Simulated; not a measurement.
# TiNCl: electron bands

A single layer of TiNCl with a rectangular cell, 5.2 Å from its lowest to its highest nuclei, with a = 3.213 Å and b = 3.902 Å in the plane. These bands were computed with PBEsol (a plane-wave cutoff of 420 eV and 6 × 6 × 1 k-points). Dots are the computed points. Zero is the top of the valence band.

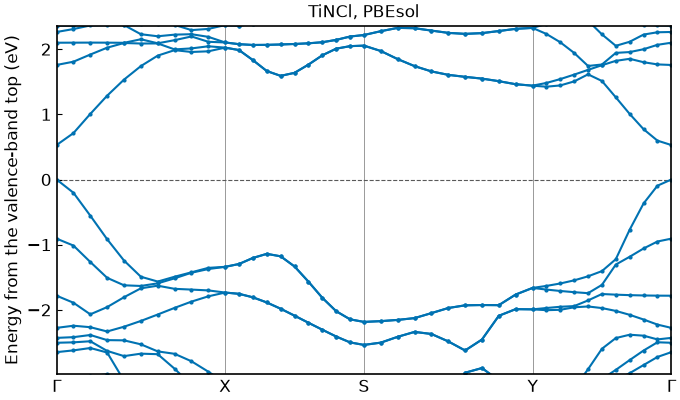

**Where on the path does the valence band peak?** At Γ.

**Where does the lowest empty state lie?** At Γ.

**Is the gap on this path direct, and how large is it?** Direct, 0.53 eV.

Gaps from PBEsol tend to fall short of measured ones, often by a third or more.

Cost of the run (SCF and bands, PBEsol, TiNCl, 6 atoms, k-mesh 6×6×1, cutoff 420 eV): 18 s of wall time on 4 threads of Arm Neoverse N1, shared host.
